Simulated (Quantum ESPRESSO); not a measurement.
# Zone-centre vibrations of Na₂S

Na₂S, cubic, space group Fm3̄m (No. 225); a = 6.547 Å. Zone-centre modes computed with PBEsol in Quantum ESPRESSO. Each line is drawn with a width of 10 cm⁻¹, chosen for the plot; the lines are those of transverse modes, and the longitudinal ones of polar modes lie higher.

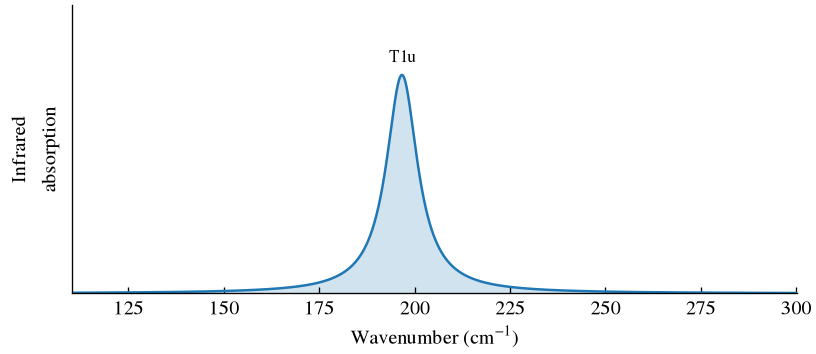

**At which wavenumber is the strongest infrared line?** 196.7 cm⁻¹.

**How many lines does the infrared spectrum show, counting those above 3 % of the strongest?** One, although there are 6 optical modes at the zone centre.

Measured cost of this study's runs, whether or not they are used above (PBEsol, Na2S, 3 atoms, k-mesh 8×8×8, cutoff 88 Ry), on shared hosts:

| program | run | hardware | wall time |
| --- | --- | --- | --- |
| Quantum ESPRESSO's pw.x | SCF | 4 MPI ranks of Intel Xeon Platinum 8559C (Emerald Rapids) | 20 s |
| Quantum ESPRESSO's ph.x | phonons by linear response | 4 MPI ranks of Intel Xeon Platinum 8559C (Emerald Rapids) | 6 min |
| Quantum ESPRESSO's dynmat.x | zone-centre modes, IR and Raman | 1 thread of Intel Xeon Platinum 8559C (Emerald Rapids) | 0.57 s |

Each time is that of one step. Some steps read the files of earlier runs, which need not all be listed here.

[This study's Quantum ESPRESSO runs used version 7.5.]
